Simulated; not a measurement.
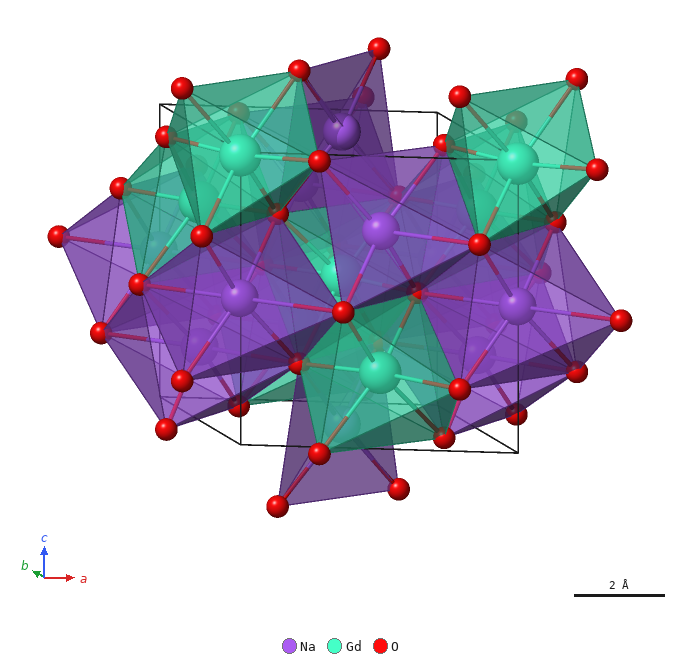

**Figure 1.** The input geometry (polyhedral view of the cell of the calculation, seen slightly off an axis; polyhedra are completed across the faces of the cell). An atom can appear more than once, as a periodic image.

## Run report: NaGdO2, geometry relaxation (part 1 of 3)

The run: geometry relaxation of NaGdO2 (P1, 16 atoms in the cell). Method and program: DFT PBE+U, scalar-relativistic, plane waves, PAW, Ueff = 5 eV on Gd f, spin-polarised.

The structure derives from an entry of the Crystallography Open Database. It belongs to a series of runs on one base structure; here: the perfect supercell shaken and relaxed. Figures and captions count atoms from 1; the log counts them from 0 in places.

### The program's output
```
Na: projections on atomic orbitals take those of the free atom [He] 2s2 2p6 3s1, of charge +0.00 (hamiltonian.pseudopotentials.projection_atoms); the dataset's partial waves leave at most 1.8e-8 of an orbital's norm unspanned inside its sphere
Gd: projections on atomic orbitals take those of the free atom [Kr 4d10] 4f7 5s2 5p6 5d1 6s2, of charge +0.00 (hamiltonian.pseudopotentials.projection_atoms); the dataset's partial waves leave at most 2.5e-4 of an orbital's norm unspanned inside its sphere
O: projections on atomic orbitals take those of the free atom [He] 2s2 2p4, of charge +0.00 (hamiltonian.pseudopotentials.projection_atoms); the dataset's partial waves leave at most 1.9e-8 of an orbital's norm unspanned inside its sphere
Engine: dft, aarch64-unknown-linux-gnu
Pseudopotentials: kind: paw
Pseudopotential: Na, paw, valence charge 9, recommended cutoff 420 eV (normal), Na.paw
Pseudopotential: Gd, paw, valence charge 18, recommended cutoff 420 eV (normal), Gd.paw
Pseudopotential: O, paw, valence charge 6, recommended cutoff 420 eV (normal), O.paw
Functional definition: PBE
  parameter kappa = 0.804
  parameter beta = 0.06672455060314922
  exchange = pbe_x(kappa = kappa, mu = beta*pi^2/3)
  correlation = pbe_c(beta = beta)
Crystal: 16 atoms, lattice volume = 233.822 Å³
Basis set: ecut = 420 eV, 4573 PW (Γ), exchange–correlation on 90×90×90 points (8 copies of the dense FFT grid, shifted against one another)
Bands: 112, of which v1, the nominal top of the filled ones, is band 78 counted from 1 (77 counted from 0)
Symmetry: 1 space group operations
Space group: P1 (ITA 1), of the structure as read, at distance tolerance 6.2e-5 Å
Magnetic group: BNS 1.1 (UNI 1), of the structure as read, at distance tolerance 6.2e-5 Å
k-points: 4 of 8 (time reversal used)
Non-local potential: Na, projectors of the file, l = 0: 3, l = 1: 2, l = 2: 1
Non-local potential: Gd, projectors of the file, l = 0: 3, l = 1: 2, l = 2: 2, l = 3: 3
Non-local potential: O, projectors of the file, l = 0: 2, l = 1: 2, l = 2: 1
PAW form: soft (Blöchl's): semilocal exchange-correlation on the pseudo side does not see the compensation charge
PAW one-centre angular grid: Na, 110 points (default); XC on 64 Gauss nodes
PAW one-centre angular grid: Gd, 590 points (default); XC on 64 Gauss nodes
PAW one-centre angular grid: O, 110 points (default); XC on 64 Gauss nodes
Initial density: superposition of atomic densities (chi_scale 0.1, normalization cell, long waves kept (reshape's long-wave potential 0.03 eV rms))
Starting moments: Σ|m| = 30.2 μB on 4 of 16 sites
Initial wavefunctions: pseudopotential atomic-orbital guess
Functional: x = pbe(κ = 0.804, μ = 0.2195149727645171), c = pbe(β = 0.06672455060314922)
SCF iter   1: F=—  HF=-47824.847345 eV  |F-HF|=—  |Δ(HF+E_count)|=         —  Δρ=1.91e-1 (↑1.91e-1 ↓1.90e-1)  dr2=1.17e1  dr2_m=7.43e1  M=28.000 μB ∫|m|=29.366 μB  β_m=1.00  ethr=3.10e-3  ⟨swp⟩=6.0  Hψ=3565  notcnv=0  defer=11
preconditioner: auto → Resta (q_TF=auto, 2.550 Å⁻¹)  ε∞=4.4  [insulator: Δε(μ)=2.048 eV  Ē_g=15.684 eV  σ=0.020 eV  W_gap=1.00  n_scr=70 (ndim 8)  ℏωp=28.7 eV  f_vac=0.000  D(μ)=0.00/eV (n_scr^D=0)  ε∞_Penn≈4.4]
spin=Collinear: Resta preconditioning applied to the charge; magnetization (m = ρ↑ − ρ↓) channel mixes plain (no charge-response kernel on spin).
SCF iter   2: F=—  HF=-47812.232565 eV  |F-HF|=—  |Δ(HF+E_count)|=    1.26e1  Δρ=2.88e-2 (↑2.60e-2 ↓2.88e-2)  dr2=2.80e0  dr2_m=7.71e-1  M=28.000 μB ∫|m|=28.616 μB  β_m=1.00  ethr=3.10e-3  ⟨swp⟩=3.0  Hψ=1908  notcnv=0  defer=126
SCF iter   3: F=—  HF=-47823.006599 eV  |F-HF|=—  |Δ(HF+E_count)|=    1.08e1  Δρ=1.27e-2 (↑1.27e-2 ↓1.01e-2)  dr2=1.16e0  dr2_m=1.69e-2  M=28.000 μB ∫|m|=28.412 μB  β_m=1.00  ethr=1.80e-3  ⟨swp⟩=2.0  Hψ=1462  notcnv=0  defer=126
SCF iter   4: F=—  HF=-47830.345290 eV  |F-HF|=—  |Δ(HF+E_count)|=    7.34e0  Δρ=4.27e-3 (↑4.27e-3 ↓3.72e-3)  dr2=1.11e-1  dr2_m=2.63e-3  M=28.000 μB ∫|m|=28.416 μB  β_m=1.00  ethr=7.43e-4  ⟨swp⟩=3.9  Hψ=1812  notcnv=0  defer=126
SCF iter   5: F=—  HF=-47833.572875 eV  |F-HF|=—  |Δ(HF+E_count)|=    3.23e0  Δρ=2.81e-3 (↑2.81e-3 ↓2.39e-3)  dr2=3.67e-2  dr2_m=1.83e-3  M=28.000 μB ∫|m|=28.416 μB  β_m=0.30  ethr=7.12e-5  ⟨swp⟩=3.1  Hψ=1813  notcnv=0  defer=124
Mixer restart at iter 5: flushing history
spin-set hold released at iteration 5 (site moments contracting): the magnetisation degrees of freedom join the quasi-Newton model from the next iteration; the mixer history was flushed
SCF iter   6: F=—  HF=-47835.076293 eV  |F-HF|=—  |Δ(HF+E_count)|=    1.50e0  Δρ=2.27e-3 (↑2.27e-3 ↓1.93e-3)  dr2=2.14e-2  dr2_m=3.17e-3  M=28.000 μB ∫|m|=28.411 μB  β_m=0.65  ethr=2.35e-5  ⟨swp⟩=2.6  Hψ=1643  notcnv=0  defer=124
SCF iter   7: F=—  HF=-47836.560210 eV  |F-HF|=—  |Δ(HF+E_count)|=    1.48e0  Δρ=1.46e-3 (↑1.46e-3 ↓6.26e-4)  dr2=3.18e-3  dr2_m=1.92e-3  M=28.000 μB ∫|m|=28.404 μB  β_m=0.69  ethr=1.37e-5  ⟨swp⟩=3.1  Hψ=1829  notcnv=0  defer=124
SCF iter   8: F=—  HF=-47836.561434 eV  |F-HF|=—  |Δ(HF+E_count)|=   1.22e-3  Δρ=4.05e-4 (↑3.04e-4 ↓4.05e-4)  dr2=8.54e-4  dr2_m=1.29e-4  M=28.000 μB ∫|m|=28.406 μB  β_m=0.72  ethr=2.04e-6  ⟨swp⟩=2.9  Hψ=1647  notcnv=0  defer=124
SCF iter   9: F=—  HF=-47836.562072 eV  |F-HF|=—  |Δ(HF+E_count)|=   6.38e-4  Δρ=2.50e-4 (↑2.50e-4 ↓1.62e-4)  dr2=4.01e-4  dr2_m=3.27e-5  M=28.000 μB ∫|m|=28.407 μB  β_m=0.76  ethr=5.48e-7  ⟨swp⟩=2.4  Hψ=1475  notcnv=0  defer=121
SCF iter  10: F=—  HF=-47836.562298 eV  |F-HF|=—  |Δ(HF+E_count)|=   2.26e-4  Δρ=1.53e-4 (↑1.53e-4 ↓1.21e-4)  dr2=1.21e-4  dr2_m=6.56e-6  M=28.000 μB ∫|m|=28.408 μB  β_m=0.71  ethr=2.57e-7  ⟨swp⟩=2.0  Hψ=1143  notcnv=0  defer=121
SCF iter  11: F=—  HF=-47836.562346 eV  |F-HF|=—  |Δ(HF+E_count)|=   4.78e-5  Δρ=3.84e-5 (↑3.74e-5 ↓3.84e-5)  dr2=2.49e-5  dr2_m=4.62e-9  M=28.000 μB ∫|m|=28.408 μB  β_m=0.81  ethr=7.74e-8  ⟨swp⟩=2.0  Hψ=1143  notcnv=0  defer=121
SCF iter  12: F=-47836.562362 eV  HF=-47836.562362 eV  |F-HF|=1.23e-7  |Δ(HF+E_count)|=   1.64e-5  Δρ=9.31e-6 (↑9.19e-6 ↓9.31e-6)  dr2=1.10e-6  dr2_m=1.66e-9  M=28.000 μB ∫|m|=28.408 μB  ethr=1.44e-8  ⟨swp⟩=11.6  Hψ=3915  notcnv=0
SCF 1 converged in 12 iterations: F = -47836.562362 eV  dr2 = 1.10e-6
  greatest PAW one-centre occupation: 0.999 electrons in one spin orbital (limit 2), on the Na atom at site 1 (counted from 0), in its partial waves of l = 0
relax step   1: F+E_penalty+E_count = -47836.56236212 eV  Δ(F+E_penalty+E_count) = +0.000e0 eV  max|allowed force component| = 1.206e0 eV/Å  Δτ_max = 0.0000 Å  (12 SCF iters, dr2 threshold 2.25e-5 eV, accepted)
Initial density: handed on by an earlier stage of this run
Starting moments: Σ|m| = 30.2 μB on 4 of 16 sites; this step starts from the density that it was given
Initial wavefunctions: those handed on with the density
iter 1 solved again at ethr=3.99e-4 eV; its pass at ethr=3.10e-3 eV (dr2=6.23e-1 eV) is discarded
SCF iter   1: F=—  HF=-47831.724460 eV  |F-HF|=—  |Δ(HF+E_count)|=         —  Δρ=8.19e-2 (↑7.14e-2 ↓8.19e-2)  dr2=6.23e-1  dr2_m=1.24e1  M=28.000 μB ∫|m|=28.433 μB  β_m=0.30  ethr=3.99e-4  ⟨swp⟩=1.4  Hψ=4076  notcnv=0  defer=117
preconditioner: auto → Resta (q_TF=auto, 2.550 Å⁻¹)  ε∞=4.1  [insulator: Δε(μ)=4.192 eV  Ē_g=16.429 eV  σ=0.020 eV  W_gap=1.00  n_scr=70 (ndim 8)  ℏωp=28.7 eV  f_vac=0.067  D(μ)=0.00/eV (n_scr^D=0)  ε∞_Penn≈4.1]
spin=Collinear: Resta preconditioning applied to the charge; magnetization (m = ρ↑ − ρ↓) channel mixes plain (no charge-response kernel on spin).
SCF iter   2: F=—  HF=-47834.054518 eV  |F-HF|=—  |Δ(HF+E_count)|=    2.33e0  Δρ=5.94e-2 (↑5.16e-2 ↓5.94e-2)  dr2=2.15e-1  dr2_m=6.52e0  M=28.000 μB ∫|m|=28.425 μB  β_m=0.65  ethr=3.99e-4  ⟨swp⟩=2.5  Hψ=1532  notcnv=0  defer=117
SCF iter   3: F=—  HF=-47836.658159 eV  |F-HF|=—  |Δ(HF+E_count)|=    2.60e0  Δρ=6.36e-3 (↑6.36e-3 ↓5.74e-3)  dr2=2.73e-1  dr2_m=5.93e-3  M=28.000 μB ∫|m|=28.420 μB  β_m=0.55  ethr=1.38e-4  ⟨swp⟩=3.2  Hψ=1901  notcnv=0  defer=122
SCF iter   4: F=—  HF=-47836.600351 eV  |F-HF|=—  |Δ(HF+E_count)|=   5.78e-2  Δρ=8.72e-4 (↑5.83e-4 ↓8.72e-4)  dr2=2.13e-3  dr2_m=6.02e-4  M=28.000 μB ∫|m|=28.417 μB  β_m=0.69  ethr=1.38e-4  ⟨swp⟩=3.1  Hψ=1620  notcnv=0  defer=121
SCF iter   5: F=—  HF=-47836.599308 eV  |F-HF|=—  |Δ(HF+E_count)|=   1.04e-3  Δρ=3.14e-4 (↑3.14e-4 ↓2.54e-4)  dr2=4.99e-4  dr2_m=5.49e-5  M=28.000 μB ∫|m|=28.417 μB  β_m=0.70  ethr=1.36e-6  ⟨swp⟩=2.2  Hψ=1546  notcnv=0  defer=121
SCF iter   6: F=—  HF=-47836.599280 eV  |F-HF|=—  |Δ(HF+E_count)|=   2.76e-5  Δρ=1.33e-4 (↑1.33e-4 ↓1.27e-4)  dr2=1.35e-4  dr2_m=7.78e-6  M=28.000 μB ∫|m|=28.417 μB  β_m=0.63  ethr=3.20e-7  ⟨swp⟩=2.0  Hψ=1511  notcnv=0  defer=121
SCF iter   7: F=-47836.599272 eV  HF=-47836.599267 eV  |F-HF|=4.64e-6  |Δ(HF+E_count)|=   1.27e-5  Δρ=4.86e-5 (↑4.86e-5 ↓4.82e-5)  dr2=2.62e-5  dr2_m=8.87e-7  M=28.000 μB ∫|m|=28.417 μB  ethr=5.82e-8  ⟨swp⟩=10.4  Hψ=4164  notcnv=0
SCF 2 converged in 7 iterations: F = -47836.599272 eV  dr2 = 2.62e-5
  greatest PAW one-centre occupation: 0.999 electrons in one spin orbital (limit 2), on the Na atom at site 2 (counted from 0), in its partial waves of l = 0
relax step   2: F+E_penalty+E_count = -47836.59927196 eV  Δ(F+E_penalty+E_count) = -3.691e-2 eV  max|allowed force component| = 1.338e0 eV/Å  Δτ_max = 0.1981 Å  (7 SCF iters, dr2 threshold 9.09e-5 eV, accepted)
SCF iter   1: F=—  HF=-47835.757859 eV  |F-HF|=—  |Δ(HF+E_count)|=         —  Δρ=4.27e-2 (↑3.70e-2 ↓4.27e-2)  dr2=1.92e-1  dr2_m=3.35e0  M=28.000 μB ∫|m|=28.417 μB  β_m=0.30  ethr=1.31e-3  ⟨swp⟩=4.0  Hψ=2253  notcnv=0  defer=104
preconditioner: auto → Resta (q_TF=auto, 2.550 Å⁻¹)  ε∞=4.1  [insulator: Δε(μ)=4.573 eV  Ē_g=16.445 eV  σ=0.020 eV  W_gap=1.00  n_scr=70 (ndim 8)  ℏωp=28.7 eV  f_vac=0.064  D(μ)=0.00/eV (n_scr^D=0)  ε∞_Penn≈4.1]
spin=Collinear: Resta preconditioning applied to the charge; magnetization (m = ρ↑ − ρ↓) channel mixes plain (no charge-response kernel on spin).
SCF iter   2: F=—  HF=-47836.298866 eV  |F-HF|=—  |Δ(HF+E_count)|=   5.41e-1  Δρ=3.08e-2 (↑2.67e-2 ↓3.08e-2)  dr2=6.80e-2  dr2_m=1.75e0  M=28.000 μB ∫|m|=28.414 μB  β_m=0.65  ethr=1.23e-4  ⟨swp⟩=2.5  Hψ=1786  notcnv=0  defer=124
SCF iter   3: F=—  HF=-47836.949645 eV  |F-HF|=—  |Δ(HF+E_count)|=   6.51e-1  Δρ=3.44e-3 (↑3.44e-3 ↓3.18e-3)  dr2=7.96e-2  dr2_m=2.27e-3  M=28.000 μB ∫|m|=28.411 μB  β_m=0.54  ethr=4.36e-5  ⟨swp⟩=3.2  Hψ=1729  notcnv=0  defer=124
SCF iter   4: F=—  HF=-47836.933770 eV  |F-HF|=—  |Δ(HF+E_count)|=   1.59e-2  Δρ=4.47e-4 (↑2.95e-4 ↓4.47e-4)  dr2=5.19e-4  dr2_m=1.64e-4  M=28.000 μB ∫|m|=28.411 μB  β_m=0.74  ethr=4.36e-5  ⟨swp⟩=3.0  Hψ=1393  notcnv=0  defer=124
SCF iter   5: F=—  HF=-47836.933553 eV  |F-HF|=—  |Δ(HF+E_count)|=   2.17e-4  Δρ=1.15e-4 (↑1.15e-4 ↓9.92e-5)  dr2=6.67e-5  dr2_m=1.06e-5  M=28.000 μB ∫|m|=28.411 μB  β_m=0.87  ethr=3.32e-7  ⟨swp⟩=2.0  Hψ=1303  notcnv=0  defer=124
SCF iter   6: F=-47836.933551 eV  HF=-47836.933575 eV  |F-HF|=2.48e-5  |Δ(HF+E_count)|=   2.24e-5  Δρ=6.39e-5 (↑6.39e-5 ↓5.75e-5)  dr2=2.80e-5  dr2_m=6.15e-7  M=28.000 μB ∫|m|=28.411 μB  ethr=4.27e-8  ⟨swp⟩=11.8  Hψ=4189  notcnv=0
SCF 3 converged in 6 iterations: F = -47836.933551 eV  dr2 = 2.80e-5
relax step   3: F+E_penalty+E_count = -47836.93355065 eV  Δ(F+E_penalty+E_count) = -3.343e-1 eV  max|allowed force component| = 1.070e-2 eV/Å  Δτ_max = 0.0884 Å  (6 SCF iters, dr2 threshold 1.00e-4 eV, accepted)
iter 1 solved again at ethr=1.79e-8 eV; its pass at ethr=3.10e-3 eV (dr2=2.80e-5 eV) is discarded
SCF iter   1: F=—  HF=-47836.933575 eV  |F-HF|=—  |Δ(HF+E_count)|=         —  Δρ=6.38e-5 (↑6.38e-5 ↓5.74e-5)  dr2=2.80e-5  dr2_m=6.16e-7  M=28.000 μB ∫|m|=28.411 μB  β_m=0.30  ethr=1.79e-8  ⟨swp⟩=1.0  Hψ=2128  notcnv=0
preconditioner: auto → Resta (q_TF=auto, 2.550 Å⁻¹)  ε∞=4.1  [insulator: Δε(μ)=4.599 eV  Ē_g=16.446 eV  σ=0.020 eV  W_gap=1.00  n_scr=70 (ndim 8)  ℏωp=28.7 eV  f_vac=0.064  D(μ)=0.00/eV (n_scr^D=0)  ε∞_Penn≈4.1]
spin=Collinear: Resta preconditioning applied to the charge; magnetization (m = ρ↑ − ρ↓) channel mixes plain (no charge-response kernel on spin).
SCF iter   2: F=—  HF=-47836.933569 eV  |F-HF|=—  |Δ(HF+E_count)|=   6.79e-6  Δρ=2.46e-5 (↑2.46e-5 ↓2.29e-5)  dr2=5.48e-6  dr2_m=2.38e-7  M=28.000 μB ∫|m|=28.411 μB  β_m=0.38  ethr=1.79e-8  ⟨swp⟩=2.0  Hψ=1075  notcnv=0
SCF iter   3: F=—  HF=-47836.933569 eV  |F-HF|=—  |Δ(HF+E_count)|=   4.99e-7  Δρ=1.26e-5 (↑1.26e-5 ↓1.26e-5)  dr2=2.08e-6  dr2_m=8.00e-8  M=28.000 μB ∫|m|=28.411 μB  β_m=0.69  ethr=3.51e-9  ⟨swp⟩=2.0  Hψ=1063  notcnv=0
SCF iter   4: F=—  HF=-47836.933570 eV  |F-HF|=—  |Δ(HF+E_count)|=   1.24e-6  Δρ=7.81e-6 (↑7.81e-6 ↓6.70e-6)  dr2=5.38e-7  dr2_m=5.99e-9  M=28.000 μB ∫|m|=28.411 μB  β_m=0.62  ethr=1.34e-9  ⟨swp⟩=2.5  Hψ=1204  notcnv=0
SCF iter   5: F=-47836.933570 eV  HF=-47836.933570 eV  |F-HF|=5.38e-9  |Δ(HF+E_count)|=   5.12e-8  Δρ=1.29e-6 (↑1.09e-6 ↓1.29e-6)  dr2=9.81e-9  dr2_m=8.20e-10  M=28.000 μB ∫|m|=28.411 μB  ethr=6.41e-11  ⟨swp⟩=5.0  Hψ=3495  notcnv=0
SCF 4 converged in 5 iterations: F = -47836.933570 eV  dr2 = 9.81e-9
relax step   4: F+E_penalty+E_count = -47836.93357047 eV  Δ(F+E_penalty+E_count) = -1.982e-5 eV  max|allowed force component| = 1.092e-2 eV/Å  Δτ_max = 0.0000 Å  (5 SCF iters, accepted)
```

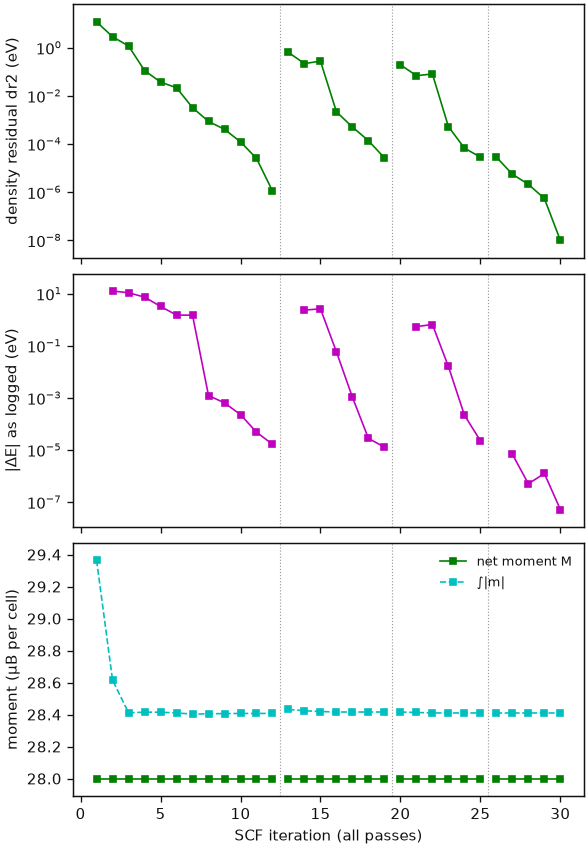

**Figure 2.** Convergence of the self-consistent field: density residual dr2, size of the energy change and magnetic moment against the SCF iteration. The dotted lines part the SCF passes of the relaxation: geometry steps, rejected trials and re-solves on a re-selected basis. The passes take 12, 7, 6 and 5 iterations. The net moment stays at 28.0 μB per cell.

Cost: the PBE+U relaxation behind this (16 atoms in its input) took 21 s on 8 threads of Arm Neoverse V1, with a peak memory of 1.3 GiB. Command: `dft run input.yaml --threads 8 --pin off --max-ram 14336MiB --backend cpu --events-out ev --progress --plain --runs-dir out`. The host was shared, and the program was a development build.
